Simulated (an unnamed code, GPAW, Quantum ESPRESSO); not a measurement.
# Angle-resolved view of monolayer T-VS2, part 2 of 8

Wanted: the bands by layer, the work function or ionisation potential, and valence spectra of monolayer T-VS2.

unnamed code, Quantum ESPRESSO 7.5 and GPAW 26.7.0; DFT, PBEsol, plane-wave PAW, default files, scalar-relativistic (the session's first sound run).

So far. Step 2 (The crystal that the slab is cut from): The run ends at a pressure of -5.40 GPa, with forces up to 0.055 eV/Å.

## Step 3: Relaxation

System of this step: VS2. The cell holds 3 atoms: 2 S and 1 V. Cell: a = 3.270 Å, b = 3.270 Å, c = 17.840 Å, α = 90.0°, β = 90.0°, γ = 120.0°. It derives from VS2. How the cell was made: sheets cut from a layered crystal; 1 sheet. Regions: L1, 1 atom (1 S); L2, 1 atom (1 V); L3, 1 atom (1 S). Vacuum lies along c.

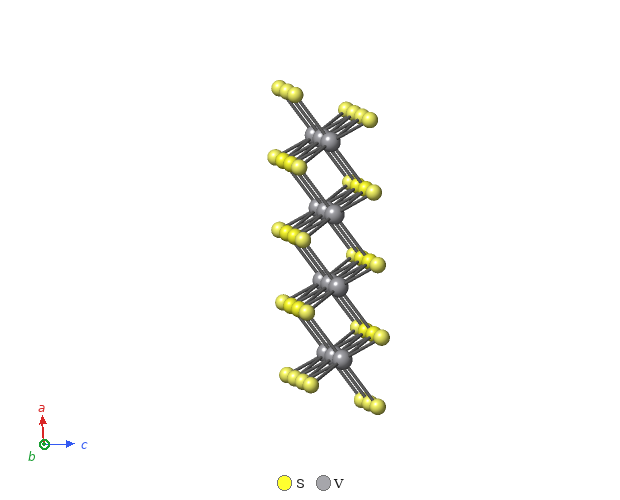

The cell of this step (sulfur yellow, vanadium grey). 3×2×1 cells are drawn. Some periodic images of atoms are drawn too.

Levels and vacuum steps follow bond lengths, so the atoms are relaxed first. A dispersion term is on.

File input.yaml:

```yaml
crystal:
  lattice:
    - [3.269665228, 0.0, 0.0]
    - [-1.634832614, 2.831613149, 0.0]
    - [0.0, 0.0, 17.8404779263]
  atoms:
    - { symbol: S, position: [0.333333333, 0.666666667, 0.579607675] }
    - { symbol: V, position: [0.0, 0.0, 0.5], spin: 2.0 }
    - { symbol: S, position: [0.666666667, 0.333333333, 0.420392325] }
magnetization:
  spin_polarized: true
kpoints:
  mp_grid: { grid: [12, 12, 1] }
scf:
  occupations: { method: fermi_dirac, width: 0.05 }
  n_extra_bands: 8
hamiltonian:
  xc: pbesol
  pseudopotentials: { kind: paw }
  dispersion: d3bj
output:
  forces: true
  write_potential: true
  volumetric_format: []
relax:
  f_tol: 0.03
  max_steps: 45
  cell: { fix: [c, alpha, beta] }
```

Launch:

```console
dft run input.yaml --threads 4 --pin off --max-ram 12288MiB --backend cpu --events-out ev --progress --plain --runs-dir out
```

Numbers of over 12 decimals in the logs are rounded to 6 here.

The program printed:

```text
[...]
Crystal: 3 atoms, lattice volume = 165.175 Å³
Basis set: ecut = 420 eV, 3299 PW (Γ), exchange–correlation on 48×48×240 points (8 copies of the dense FFT grid, shifted against one another)
Bands: 21, of which v1, the nominal top of the filled ones, is band 13 counted from 1 (12 counted from 0)
Symmetry: 12 space group operations
[...]
k-points: 19 of 144
[...]
Starting moments: Σ|m| = 2 μB on 1 of 3 sites
[...]
SCF iter   1: F=—  HF=-4659.104654 eV  |F-HF|=—  |Δ(HF+E_count)|=         —  Δρ=3.26e-2 (↑3.26e-2 ↓1.49e-2)  dr2=2.76e0  dr2_m=4.15e-1  M=1.000 μB ∫|m|=1.553 μB  β_m=0.30  ethr=3.10e-3  ⟨swp⟩=9.4  Hψ=5411  notcnv=0  defer=7
[...]
spin=Collinear: LDOS preconditioning applied to the charge; magnetization (m = ρ↑ − ρ↓) channel mixes plain (no charge-response kernel on spin).
SCF iter   2: F=—  HF=-4658.329488 eV  |F-HF|=—  |Δ(HF+E_count)|=   7.75e-1  Δρ=1.83e-2 (↑1.83e-2 ↓9.51e-3)  dr2=6.65e-1  dr2_m=1.77e-1  M=1.007 μB ∫|m|=1.575 μB  β_m=0.44  ethr=3.10e-3  ⟨swp⟩=2.6  Hψ=1651  notcnv=0  defer=109
[...]
SCF iter  13: F=-4658.369020 eV  HF=-4658.369020 eV  |F-HF|=2.91e-9  |Δ(HF+E_count)|=   1.52e-9  Δρ=4.24e-7 (↑4.24e-7 ↓3.53e-7)  dr2=3.20e-9  dr2_m=1.03e-11  M=0.592 μB ∫|m|=0.760 μB  ethr=2.54e-11  ⟨swp⟩=6.6  Hψ=4429  notcnv=0
SCF 1 converged in 13 iterations: F = -4658.369020 eV  dr2 = 3.20e-9
[...]
relax step   1: F+E_penalty+E_count = -4658.36901974 eV  Δ(F+E_penalty+E_count) = +0.000e0 eV  max|allowed force component| = 1.381e-1 eV/Å  Δτ_max = 0.0000 Å  P = -2.172 GPa  Ω = 165.175 Å³  fix = [c, alpha, beta]  reactions: c -0.389 GPa  (13 SCF iters, dr2 threshold 1.00e-7 eV, accepted)
Crystal: 3 atoms, lattice volume = 149.152 Å³
Basis set: ecut = 420 eV, 2915 PW (Γ), exchange–correlation on 48×48×240 points (8 copies of the dense FFT grid, shifted against one another)
[...]
Starting moments: Σ|m| = 2 μB on 1 of 3 sites; this step starts from the density that it was given
[...]
iter 1 solved again at ethr=1.85e-4 eV; its pass at ethr=3.10e-3 eV (dr2=4.62e-2 eV) is discarded
[...]
SCF iter  10: F=-4658.539686 eV  HF=-4658.539686 eV  |F-HF|=1.64e-11  |Δ(HF+E_count)|=   1.36e-8  Δρ=5.27e-7 (↑3.10e-7 ↓5.27e-7)  dr2=1.23e-9  dr2_m=1.55e-10  M=0.163 μB ∫|m|=0.220 μB  ethr=9.99e-12  ⟨swp⟩=6.5  Hψ=4421  notcnv=0
SCF 2 converged in 10 iterations: F = -4658.539686 eV  dr2 = 1.23e-9
relax step   2: F+E_penalty+E_count = -4658.53968605 eV  Δ(F+E_penalty+E_count) = -1.707e-1 eV  max|allowed force component| = 5.337e-1 eV/Å  Δτ_max = 0.0859 Å  P = -1.279 GPa  Ω = 149.152 Å³  energy of the carried Pulay correction = +7.373e-4 eV  fix = [c, alpha, beta]  reactions: c -1.736 GPa  (10 SCF iters, dr2 threshold 3.00e-7 eV, accepted)
Crystal: 3 atoms, lattice volume = 144.938 Å³
Basis set: ecut = 420 eV, 2807 PW (Γ), exchange–correlation on 48×48×240 points (8 copies of the dense FFT grid, shifted against one another)
[...]
SCF iter  10: F=-4658.528817 eV  HF=-4658.528817 eV  |F-HF|=1.85e-9  |Δ(HF+E_count)|=   1.16e-8  Δρ=6.97e-7 (↑6.20e-7 ↓6.97e-7)  dr2=2.93e-9  dr2_m=7.38e-11  M=0.000 μB ∫|m|=0.000 μB  ethr=2.06e-11  ⟨swp⟩=6.8  Hψ=4355  notcnv=0
WARN: the starting moments were not kept: the SCF closed with an absolute magnetisation of 1.2e-4 μB, where they sum to 2 μB in size (1 site). That is at most 0.1 of that sum. Measured as dr2_m measures the in/out step, that magnetisation stands 8.1e-9 eV from none, at or under the dr2_threshold of 3.0e-7 eV: it is no larger than a step whose dr2_m would equal this threshold. The system may hold no moment; this SCF s [...]
SCF 3 converged in 10 iterations: F = -4658.528817 eV  dr2 = 2.93e-9
relax step   3: F+E_penalty+E_count = -4658.52881714 eV  Δ(F+E_penalty+E_count) = +1.087e-2 eV  max|allowed force component| = 6.818e-1 eV/Å  Δτ_max = 0.0593 Å  P = +1.752 GPa  Ω = 144.938 Å³  energy of the carried Pulay correction = +9.438e-4 eV  fix = [c, alpha, beta]  (10 SCF iters, dr2 threshold 3.00e-7 eV, rejected (line search))
[...]
relax step   4: F+E_penalty+E_count = -4658.56084047 eV  Δ(F+E_penalty+E_count) = -2.115e-2 eV  max|allowed force component| = 2.767e-2 eV/Å  Δτ_max = 0.0280 Å  P = -0.094 GPa  Ω = 147.718 Å³  energy of the carried Pulay correction = +8.070e-4 eV  fix = [c, alpha, beta]  reactions: c -0.099 GPa  (17 SCF iters, accepted)
[...]
relax step   5: F+E_penalty+E_count = -4658.56094244 eV  Δ(F+E_penalty+E_count) = -1.020e-4 eV  max|allowed force component| = 3.878e-4 eV/Å  Δτ_max = 0.0008 Å  P = -0.006 GPa  Ω = 147.486 Å³  energy of the carried Pulay correction = +8.182e-4 eV  fix = [c, alpha, beta]  reactions: c -0.011 GPa  (10 SCF iters, accepted)
[...]
SCF iter   8: F=-4658.560238 eV  HF=-4658.560238 eV  |F-HF|=3.64e-12  |Δ(HF+E_count)|=  2.31e-10  Δρ=1.46e-7 (↑5.88e-8 ↓1.46e-7)  dr2=1.90e-11  dr2_m=1.23e-11  M=-0.095 μB ∫|m|=0.125 μB  ethr=1.00e-12  ⟨swp⟩=6.6  Hψ=4288  notcnv=0
[...]
SCF 6 converged in 8 iterations: F = -4658.560238 eV  dr2 = 1.90e-11
relax step   6: F+E_penalty+E_count = -4658.56023773 eV  Δ(F+E_penalty+E_count) = +7.047e-4 eV  max|allowed force component| = 2.089e-5 eV/Å  Δτ_max = 0.0000 Å  P = -0.005 GPa  Ω = 147.486 Å³  fix = [c, alpha, beta]  reactions: c -0.010 GPa  stress off target by 2.38e-3 GPa on what of the cell is left free  SCF on the basis re-selected at this cell (its energy is not comparable with the rows above)  (8 SCF iters)
basis re-selected at this cell: Δ(F+E_penalty+E_count) = +7.047e-4 eV, ΔP = +0.001 GPa vs the last step (what re-selecting the basis moved, of the pressure what is left beyond the Pulay correction that the steps carried, after the strain that the cell walked since its last selection, with what the two solves' SCF thresholds leave and, on support functions, any second-order correction that the steps lacked; it is no m [...]
WARN: The output density's exchange-correlation potential varies sharply where the density is thin. Do not read a vacuum level from v_tot or v_xc, or from such a field of the output density. On a cell that repeats whose density bears no net charge and no dipole along the vacuum's axis use v_es (v_loc + v_h of the components); under efield.dipole_correction with no amplitude use v_es + v_field, which holds any externa [...]
SCF converged after 8 iterations
Magnetization: -0.0952 μB (12.4524 up, 12.5476 down)
Absolute magnetization: 0.1251 μB (∫|ρ↑−ρ↓|, with the PAW one-centre terms)
[...]
Per-site moments (μB) at R_I (Å): [(0.0042395, 0.955405), (-0.084222, 0.955405), (0.0042395, 0.955405)]
Free energy (F): -4658.560238 eV
[...]
Internal energy: -4658.543198 eV  (E = F + TS)
E sigma→0 (E₀):  -4658.551718 eV
Entropy (-TS):   -0.017040 eV (-5.680 meV/atom)
Fermi energy:    -0.415656 eV
[...]
--- Forces (eV/Å), atoms counted from 1 ---
  atom   1  S      0.00000000     0.00000000     0.00002089
  atom   2  V      0.00000000     0.00000000     0.00000000
  atom   3  S     -0.00000000    -0.00000000    -0.00002089
  max |Σ_I F_I| component: 0.00e0 eV/Å
--- Stress (GPa, compression-positive) ---
       -0.002383       0.000000      -0.000000
       -0.000000      -0.002383      -0.000000
       -0.000000      -0.000000      -0.010317
  P = ⅓ Tr σ = -0.0050 GPa (-0.050 kbar)
--- Band table (eV; the first three rows and the last of 38) ---
  k-point 0 ↑: bands = [... 9 lower, -2.7404, -0.3911, -0.3911, -0.2938, 0.3930, 0.3930, 3.3167, 3.3167, ... 4 higher]
  k-point 1 ↑: bands = [... 9 lower, -2.3143, -0.9959, -0.7295, -0.3437, 0.5432, 0.6716, 2.9166, 3.2225, ... 4 higher]
  k-point 2 ↑: bands = [... 9 lower, -2.3950, -1.9247, -1.2021, -0.4708, 0.7289, 0.9651, 2.3264, 3.0685, ... 4 higher]
  k-point 18 ↓: bands = [... 9 lower, -3.9800, -3.3924, -3.3924, 0.6887, 0.6887, 0.7116, 2.6059, 2.6059, ... 4 higher]
--- Relaxed structure (5 steps of the walk, 4 accepted, 1 SCFs on fresh bases) ---
  F+E_penalty+E_count = -4658.56023773 eV   max|allowed force component| = 2.089e-5 eV/Å   (the final SCF, on the basis selected at the relaxed cell)
  cell:  # Å, volume = 147.4864 Å³
    - [3.089637, 0, 0]
    - [-1.544818, 2.675704, 0]
    - [0, 0, 17.8404779263]
  atoms:
    - { symbol: S, position: [0.333333, 0.666667, 0.582808] }
    - { symbol: V, position: [0, 0, 0.5] }
    - { symbol: S, position: [0.666667, 0.333333, 0.417192] }
```

It took 14 s on 4 threads of Intel Xeon Platinum 8488C (Sapphire Rapids), shared host; peak memory 0.6 GiB; 50 s of CPU time.

Step by step:

```tsv
step	energy less that of the first step (eV)	largest force component (eV/Å)	pressure (GPa)	volume (Å³)
1	0.0000	0.1381	-2.17	165.17
2	-0.1707	0.5337	-1.28	149.15
3	-0.1598	0.6818	1.75	144.94
4	-0.1918	0.0277	-0.09	147.72
5	-0.1919	0.0004	-0.01	147.49
6*	-0.1912	0.0000	-0.01	147.49
```

Relaxation steps marked * repeat the geometry before them on a plane-wave basis chosen anew for their cell, so energy and pressure can jump there. Relaxation step 3 was tried and not accepted.

The run keeps the 12 symmetry operations that it works with, so distortions that break them were not tested.

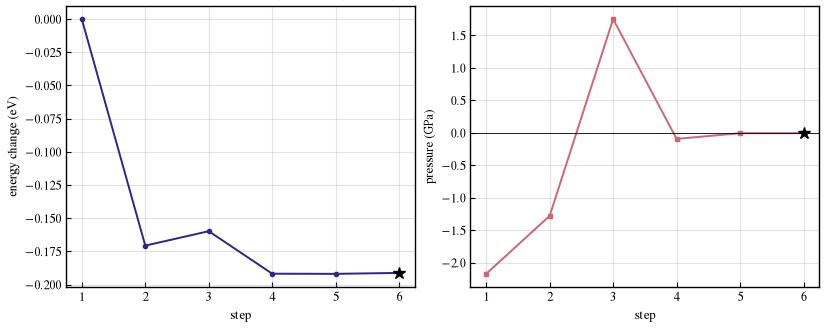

Energy and pressure along the relaxation. Stars mark steps on a basis chosen anew.

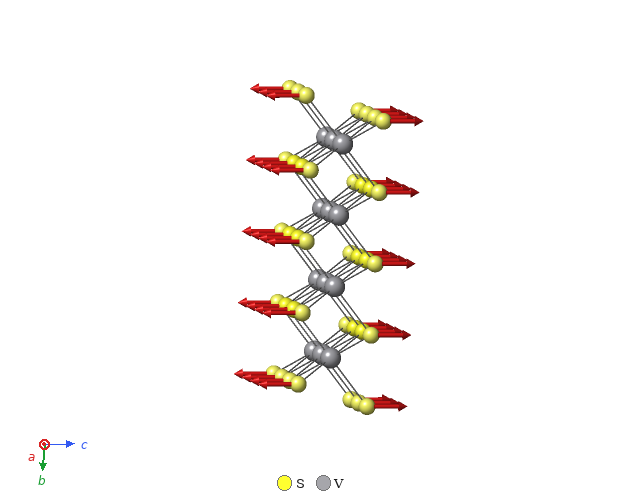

Displacements in the relaxation, exaggerated, measured against the changing cell; the longest in the cell stands for 0.06 Å. 2×3×1 cells are drawn. Some periodic images of atoms are drawn too.

```tsv
cell as run	before	after	change
a (Å)	3.270	3.090	-5.5 %
b (Å)	3.270	3.090	-5.5 %
```

The atoms that moved most (Å, along periodic axes as changes of fractional coordinates times the final cell, across vacuum about the mean position):

```tsv
atom	dx	dy	dz	length
S1	0.000	0.000	0.057	0.057
S3	0.000	0.000	-0.057	0.057
```

The relaxed structure:

```xyz
3
Lattice="3.0896 0.0000 0.0000 -1.5448 2.6757 0.0000 0.0000 0.0000 17.8405" Properties=species:S:1:pos:R:3
S     0.0000    1.7838   10.3976
V     0.0000    0.0000    8.9202
S     1.5448    0.8919    7.4429
```

This step gave:

- free energy: -4658.5602 eV
- energy at zero smearing: -4658.5517 eV
- smearing term TS: 0.01704 eV
- Fermi energy: -0.4157 eV
- magnetization: -0.09520 μB
- absolute magnetization: 0.1251 μB
- site moments: 0.004240, -0.08422, 0.004240 μB
- pressure: -0.005027 GPa
- work function, upper face: 5.491 eV
- work function, lower face: 5.491 eV

The relaxation ends with a largest force component of 2.1e-5 eV/Å.

(Continued in part 3 of 8.)

[Logs are printed without paths, hosts, clocks, repeated set-up lines and the standing remarks that a program may print on its own settings, such as how far it seeks lower states.]

[Hosts, paths, dates, database ids (printed as entryN), source tags and the programs' standing remarks are cut or masked in the printed files.]

[Maps of the electrostatic potential energy from the unnamed code leave out the sawtooth potential of an applied field or a dipole correction, so their vacuum need not be flat; work functions include it.]
